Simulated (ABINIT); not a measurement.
TiCo: hubbard response calculation (part 1 of 3)

TiCo (2 atoms in the cell), computed with Kohn-Sham DFT of a periodic cell, revPBE, DFT+U, unnamed-code PAW PBE default generated set, frozen core, spin-polarised (ABINIT 10.8.3).

The structure derives from a Materials Project entry.

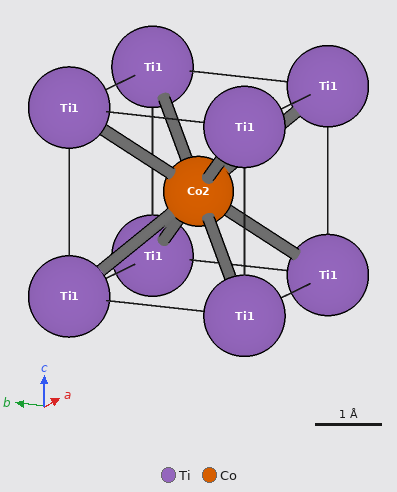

Figure 1. The input geometry (ball-and-stick view of the cell of the calculation, seen at an oblique angle; atoms are numbered from 1 in the order of the input). An atom can appear more than once, as a periodic image. Near neighbours in the periodic cell (some may lie outside the picture): Ti has 8 Co at 2.59 Å; Co has 8 Ti at 2.59 Å.

**Input file**
```
# Datasets
ndtset 3

# Pseudopotentials
pp_dirpath "./"
pseudos "Ti.GGA_PBE-dft.xml, Co.GGA_PBE-dft.xml"

# Structure
structure "poscar:POSCAR"
natom 2

# Plane-wave basis
ecut 16.0
pawecutdg 32.0
pawxcdev 0
pawovlp 30

# k points
kptopt 2
ngkpt 4 4 4
nshiftk 1
shiftk 0.0 0.0 0.0

# Exchange and correlation
ixc 14

# Bands and occupations
nband 20
occopt 7
tsmear 0.00499791

# Spin
nsppol 2
spinat
     0.0000000000     0.0000000000     1.0000000000
     0.0000000000     0.0000000000     2.0000000000
nsym 1

# DFT+U
usepawu 1
lpawu 2 -1
upawu 0.0 0.0 eV
jpawu 0.0 0.0 eV
dmatpuopt 1

# SCF cycle
nstep 120
tolvrs 1.0e-9

# Output
prteig 0
prtebands 0
prtden 0
prtwf 0

# Linear response
irdwfk 1
macro_uj 4
pawujat 1
pawujv1 -0.1 eV
pawujv2 0.05 eV
pawujv3 0.1 eV
```

**File POSCAR**
```
TiCo
1.0
    2.9861109900      0.0000000000      0.0000000000
    0.0000000000      2.9861109900      0.0000000000
    0.0000000000      0.0000000000      2.9861109900
Ti Co
1 1
Direct
    0.0000000000      0.0000000000      0.0000000000  Ti
    0.5000000000      0.5000000000      0.5000000000  Co
```

**File gs.abi**
```
# Pseudopotentials
pp_dirpath "./"
pseudos "Ti.GGA_PBE-dft.xml, Co.GGA_PBE-dft.xml"

# Structure
structure "poscar:POSCAR"
natom 2

# Plane-wave basis
ecut 16.0
pawecutdg 32.0
pawxcdev 0
pawovlp 30

# k points
kptopt 2
ngkpt 4 4 4
nshiftk 1
shiftk 0.0 0.0 0.0

# Exchange and correlation
ixc 14

# Bands and occupations
nband 20
occopt 7
tsmear 0.00499791

# Spin
nsppol 2
spinat
     0.0000000000     0.0000000000     1.0000000000
     0.0000000000     0.0000000000     2.0000000000
nsym 1

# DFT+U
usepawu 1
lpawu 2 -1
upawu 0.0 0.0 eV
jpawu 0.0 0.0 eV
dmatpuopt 1

# SCF cycle
nstep 120
tolvrs 1.0e-9

# Output
prteig 0
prtebands 0
prtden 0
```

Machine: 1 thread of Intel Xeon (Sapphire Rapids), 32 GiB of memory available, shared host.

Launch command:
```bash
abinit gs.abi > log 2>&1
ln -s gso_WFK runi_DS1_WFK
ln -s gso_WFK runi_DS2_WFK
ln -s gso_WFK runi_DS3_WFK
abinit run.abi > log 2>&1
lruj runo_DS1_LRUJ.nc runo_DS2_LRUJ.nc runo_DS3_LRUJ.nc > lruj.log 2>&1
```

**Log**
```
.Version 10.8.3 of ABINIT
 DATASET    1 : space group P1 (#  1); Bravais aP (primitive triclinic)
================================================================================
 Values of the parameters that define the memory need for DATASET  1.
     intxc =       0    ionmov =       0      iscf =      17    lmnmax =      31
     lnmax =       9     mgfft =      24  mpssoang =       4    mqgrid =    3001
     natom =       2  nloc_mem =       2    nspden =       2   nspinor =       1
    nsppol =       2      nsym =       1    n1xccc =       1    ntypat =       2
    occopt =       7   xclevel =       2
       mpw =         552          nfft =       13824          nkpt =          36
 PAW method is used; the additional fine FFT grid is defined by:
   mgfftf=        30    nfftf =     27000
================================================================================
================================================================================

 DATASET    2 : space group P1 (#  1); Bravais aP (primitive triclinic)
================================================================================
 Values of the parameters that define the memory need for DATASET  2.
     intxc =       0    ionmov =       0      iscf =      17    lmnmax =      31
     lnmax =       9     mgfft =      24  mpssoang =       4    mqgrid =    3001
     natom =       2  nloc_mem =       2    nspden =       2   nspinor =       1
    nsppol =       2      nsym =       1    n1xccc =       1    ntypat =       2
    occopt =       7   xclevel =       2
       mpw =         552          nfft =       13824          nkpt =          36
 PAW method is used; the additional fine FFT grid is defined by:
   mgfftf=        30    nfftf =     27000
================================================================================
================================================================================

 DATASET    3 : space group P1 (#  1); Bravais aP (primitive triclinic)
================================================================================
 Values of the parameters that define the memory need for DATASET  3.
     intxc =       0    ionmov =       0      iscf =      17    lmnmax =      31
     lnmax =       9     mgfft =      24  mpssoang =       4    mqgrid =    3001
     natom =       2  nloc_mem =       2    nspden =       2   nspinor =       1
    nsppol =       2      nsym =       1    n1xccc =       1    ntypat =       2
    occopt =       7   xclevel =       2
       mpw =         552          nfft =       13824          nkpt =          36
 PAW method is used; the additional fine FFT grid is defined by:
   mgfftf=        30    nfftf =     27000
================================================================================
================================================================================

--------------------------------------------------------------------------------
------------- Echo of variables that govern the present computation ------------
--------------------------------------------------------------------------------
 -outvars: echo values of preprocessed input variables --------
            acell      1.0000000000E+00  1.0000000000E+00  1.0000000000E+00 Bohr
              amu      4.78800000E+01  5.89332000E+01
         atvshift1      -0.00367   -0.00367   -0.00367   -0.00367   -0.00367
                         0.00367    0.00367    0.00367    0.00367    0.00367
                         0.00000    0.00000    0.00000    0.00000    0.00000
                         0.00000    0.00000    0.00000    0.00000    0.00000
         atvshift2       0.00184    0.00184    0.00184    0.00184    0.00184
                        -0.00184   -0.00184   -0.00184   -0.00184   -0.00184
                         0.00000    0.00000    0.00000    0.00000    0.00000
                         0.00000    0.00000    0.00000    0.00000    0.00000
         atvshift3       0.00367    0.00367    0.00367    0.00367    0.00367
                        -0.00367   -0.00367   -0.00367   -0.00367   -0.00367
                         0.00000    0.00000    0.00000    0.00000    0.00000
                         0.00000    0.00000    0.00000    0.00000    0.00000
           diemix      4.50000000E-01
        dmatpuopt           1
             ecut      1.60000000E+01 Hartree
           irdwfk           1
              ixc          14
           jdtset        1    2    3
           kptopt           2
         kptrlatt        4    0    0      0    4    0      0    0    4
          kptrlen      2.25717278E+01
            lpawu           2      -1
         macro_uj        4
            natom           2
            nband          20
        natvshift        5
           ndtset           3
            ngfft          24      24      24
          ngfftdg          30      30      30
             nkpt          36
           nspden           2
           nsppol           2
            nstep         120
             nsym           1
           ntypat           2
           occopt           7
        pawecutdg      3.20000000E+01 Hartree
          pawovlp      3.0000000000E+01
           pawujv1    -3.6749322176E-03 Hartree
           pawujv2     1.8374661088E-03 Hartree
           pawujv3     3.6749322176E-03 Hartree
         pawxcdev           0
           prtden           0
        prtebands           0
           prteig           0
            prtwf           0
            rprim      5.6429319527E+00  0.0000000000E+00  0.0000000000E+00
                       0.0000000000E+00  5.6429319527E+00  0.0000000000E+00
                       0.0000000000E+00  0.0000000000E+00  5.6429319527E+00
          spgroup           1
           spinat      0.0000000000E+00  0.0000000000E+00  1.0000000000E+00
                       0.0000000000E+00  0.0000000000E+00  2.0000000000E+00
           tolvrs      1.00000000E-09
           tsmear      4.99791000E-03 Hartree
            typat      1  2
          usepawu           1
           useylm           1
           xangst      0.0000000000E+00  0.0000000000E+00  0.0000000000E+00
                       1.4930554950E+00  1.4930554950E+00  1.4930554950E+00
            xcart      0.0000000000E+00  0.0000000000E+00  0.0000000000E+00
                       2.8214659763E+00  2.8214659763E+00  2.8214659763E+00
             xred      0.0000000000E+00  0.0000000000E+00  0.0000000000E+00
                       5.0000000000E-01  5.0000000000E-01  5.0000000000E-01
            znucl       22.00000   27.00000

================================================================================

 chkinp: Checking input parameters for consistency, jdtset=   1.

 chkinp: Checking input parameters for consistency, jdtset=   2.

 chkinp: Checking input parameters for consistency, jdtset=   3.

================================================================================
== DATASET  1 ==================================================================

--- !DatasetInfo
iteration_state: {dtset: 1, }
dimensions: {natom: 2, nkpt: 36, mband: 20, nsppol: 2, nspinor: 1, nspden: 2, mpw: 552, }
cutoff_energies: {ecut:  16.0, pawecutdg:  32.0, }
electrons: {nelect:   2.90000000E+01, charge:   0.00000000E+00, occopt:   7.00000000E+00, tsmear:   4.99791000E-03, }
meta: {optdriver: 0, ionmov: 0, optcell: 0, iscf: 17, paral_kgb: 0, }
...

 Exchange-correlation functional for the present dataset will be:
  GGA: revPBE functional - ixc=14
  Zhang and Yang, PRL 80, 890 (1998)

 Real(R)+Recip(G) space primitive vectors, cartesian coordinates (Bohr,Bohr^-1):
 R(1)=  5.6429320  0.0000000  0.0000000  G(1)=  0.1772128  0.0000000  0.0000000
 R(2)=  0.0000000  5.6429320  0.0000000  G(2)=  0.0000000  0.1772128  0.0000000
 R(3)=  0.0000000  0.0000000  5.6429320  G(3)=  0.0000000  0.0000000  0.1772128
 Unit cell volume ucvol=  1.7968608E+02 bohr^3
 Angles (23,13,12)=  9.00000000E+01  9.00000000E+01  9.00000000E+01 degrees

 Coarse grid specifications (used for wave-functions):

 getcut: wavevector=  0.0000  0.0000  0.0000  ngfft=  24  24  24
         ecut(hartree)=     16.000   => boxcut(ratio)=   2.36201

 getcut : COMMENT -
  Note that boxcut > 2.2 ; recall that boxcut=Gcut(box)/Gcut(sphere) = 2
  is sufficient for exact treatment of convolution.
  Such a large boxcut is a waste : you could raise ecut
  e.g. ecut=   22.316322 Hartrees makes boxcut=2

 Fine grid specifications (used for densities):

 getcut: wavevector=  0.0000  0.0000  0.0000  ngfft=  30  30  30
         ecut(hartree)=     32.000   => boxcut(ratio)=   2.08774

--- Pseudopotential description ------------------------------------------------
- pspini: atom type   1  psp file is ./Ti.GGA_PBE-dft.xml
 Pseudopotential format is: paw10
 basis_size (lnmax)=  9 (lmn_size= 31), orbitals=   0   0   0   1   1   2   2   2   3
 Spheres core radius: rc_sph= 2.63805767
 Shapefunction is NUMERIC type: directly read from atomic data file
 Radius for shape functions =  2.63805767
 Compensation charge density is not taken into account in XC energy/potential

- pspini: atom type   2  psp file is ./Co.GGA_PBE-dft.xml
 Pseudopotential format is: paw10
 basis_size (lnmax)=  9 (lmn_size= 31), orbitals=   0   0   0   1   1   2   2   2   3
 Spheres core radius: rc_sph= 2.62860904
 Shapefunction is NUMERIC type: directly read from atomic data file
 Radius for shape functions =  2.62860904
 Compensation charge density is not taken into account in XC energy/potential

   1.43216553E+03                                ecore*ucvol(ha*bohr**3)
--------------------------------------------------------------------------------

-inwffil : will read wavefunctions from disk file runi_DS1_WFK

 ******************************************
 DFT+U Method used: FLL
 ******************************************

================================================================================

--- !BeginCycle
iteration_state: {dtset: 1, }
solver: {iscf: 17, nstep: 120, nline: 4, wfoptalg: 10, }
tolerances: {tolvrs: 1.00E-09, }
...

     iter   Etot(hartree)      deltaE(h)  residm     nres2   difmagsph maxmagsph
 ETOT  1  -204.94799333936    -2.049E+02 2.791E-08 9.546E-03 9.744E-01 9.744E-01
 ETOT  2  -204.94804122854    -4.789E-05 4.552E-08 3.948E-02 2.367E-02 9.507E-01
 ETOT  3  -204.94803885430     2.374E-06 8.724E-06 4.196E-02 3.516E-02 9.859E-01
 ETOT  4  -204.94803539653     3.458E-06 6.389E-06 5.409E-03 2.277E-02 9.631E-01
 ETOT  5  -204.94804770597    -1.231E-05 1.412E-06 7.270E-04 1.333E-02 9.703E-01
 ETOT  6  -204.94805095436    -3.248E-06 6.037E-08 5.030E-04 2.611E-03 9.704E-01
 ETOT  7  -204.94805222274    -1.268E-06 7.538E-08 6.297E-05 2.138E-03 9.682E-01
 ETOT  8  -204.94805224691    -2.416E-08 8.896E-09 1.795E-05 6.520E-04 9.689E-01
 ETOT  9  -204.94805229253    -4.562E-08 4.063E-09 3.136E-06 6.346E-04 9.688E-01
 ETOT 10  -204.94805229291    -3.851E-10 8.847E-10 1.524E-06 1.191E-04 9.687E-01
 ETOT 11  -204.94805229646    -3.544E-09 3.343E-10 1.182E-07 4.766E-04 9.692E-01
 ETOT 12  -204.94805229771    -1.250E-09 7.411E-11 3.073E-07 1.813E-04 9.694E-01
 ETOT 13  -204.94805229910    -1.392E-09 2.083E-10 8.518E-09 9.864E-05 9.695E-01
 ETOT 14  -204.94805229914    -3.615E-11 2.538E-11 2.028E-09 6.480E-05 9.695E-01
 ETOT 15  -204.94805229915    -1.702E-11 6.964E-12 2.085E-09 4.612E-05 9.695E-01
 ETOT 16  -204.94805229916    -6.423E-12 1.604E-12 3.191E-10 1.773E-05 9.695E-01

 At SCF step   16       nres2   =  3.19E-10 < tolvrs=  1.00E-09 =>converged.

 Cartesian components of stress tensor (hartree/bohr^3)
  sigma(1 1)= -8.21805069E-05  sigma(3 2)= -6.63355645E-10
  sigma(2 2)= -8.21807921E-05  sigma(3 1)=  4.58013381E-10
  sigma(3 3)= -8.21804322E-05  sigma(2 1)=  1.42685098E-10

--- !ResultsGS
iteration_state: {dtset: 1, }
comment   : Summary of ground state results
lattice_vectors:
- [  5.6429320,   0.0000000,   0.0000000, ]
- [  0.0000000,   5.6429320,   0.0000000, ]
- [  0.0000000,   0.0000000,   5.6429320, ]
lattice_lengths: [   5.64293,    5.64293,    5.64293, ]
lattice_angles: [ 90.000,  90.000,  90.000, ] # degrees, (23, 13, 12)
lattice_volume:   1.7968608E+02
convergence: {deltae: -6.423E-12, res2:  3.191E-10, residm:  1.604E-12, diffor: null, }
etotal    :  -2.04948052E+02
entropy   :   0.00000000E+00
fermie    :   3.44053556E-01
cartesian_stress_tensor: # hartree/bohr^3
- [ -8.21805069E-05,   1.42685098E-10,   4.58013381E-10, ]
- [  1.42685098E-10,  -8.21807921E-05,  -6.63355645E-10, ]
- [  4.58013381E-10,  -6.63355645E-10,  -8.21804322E-05, ]
pressure_GPa:   2.4178E+00
xred      :
- [  0.0000E+00,   0.0000E+00,   0.0000E+00, Ti]
- [  5.0000E-01,   5.0000E-01,   5.0000E-01, Co]
cartesian_forces: # hartree/bohr
- [  1.29371863E-07,   2.38730841E-08,  -2.58669398E-07, ]
- [ -1.29371863E-07,  -2.38730841E-08,   2.58669398E-07, ]
force_length_stats: {min:   2.90201414E-07, max:   2.90201414E-07, mean:   2.90201414E-07, }
...

 Integrated electronic and magnetization densities in atomic spheres:
 ------------------------------------------------------------------------------------------------------------
 Radius=ratsph(iatom), smearing ratsm=  0.0000. Diff(up-dn)=approximate z local magnetic moment.
    Atom    Radius    up_density   dn_density  Total(up+dn)  Diff(up-dn)
    1 Ti   2.63806     5.568795     5.527709     11.096505     0.041086
    2 Co   2.62861     9.014767     8.045267     17.060034     0.969500
 ------------------------------------------------------------------------------------------------------------
  Sum:                14.583562    13.572976     28.156539     1.010586
 Total magnetization (from the atomic spheres):                1.010586
 Total magnetization (exact up - dn):                          0.975705
```
